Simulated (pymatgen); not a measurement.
# Simulated neutron powder pattern of GdRh₂Si₂

GdRh₂Si₂ is tetragonal, space group I4/mmm (No. 139). The neutron powder pattern was calculated from the crystal structure from 0° to 65° for neutrons of 1 Å (kinematic theory, the nuclei alone scatter, B factors of 0.3 to 0.5 Å²). Lines under 0.5 % of the strongest are left out.

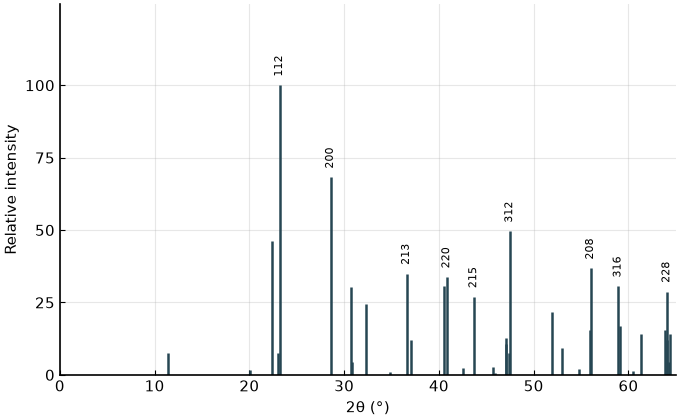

## Read from the plot

1. What d belongs to the highest line, at 2θ = 23.19°?
2. Where would the line at 36.58° stand with neutrons of 1.54 Å?
3. (200) stands at 28.56° and (008) at 47.09°. What are a and c of this tetragonal cell?

## Answers

1. d = λ / (2 sin θ) = 1.0000 / (2 × sin 11.595°) = 2.488 Å; the planes are (112).
2. The spacing stays at 1.593 Å, so sin θ = 1.54 / (2 × 1.593) = 0.4834 and 2θ = 57.8°.
3. (200) gives a = d√(h² + k²) = 2.027 × 2.000 = 4.05 Å; (008) gives c = 8d = 8 × 1.252 = 10.02 Å.

Measured cost: 1.5 s on 1 thread of Arm Neoverse V1, shared host (pymatgen, neutron powder pattern, GdSi2Rh2).
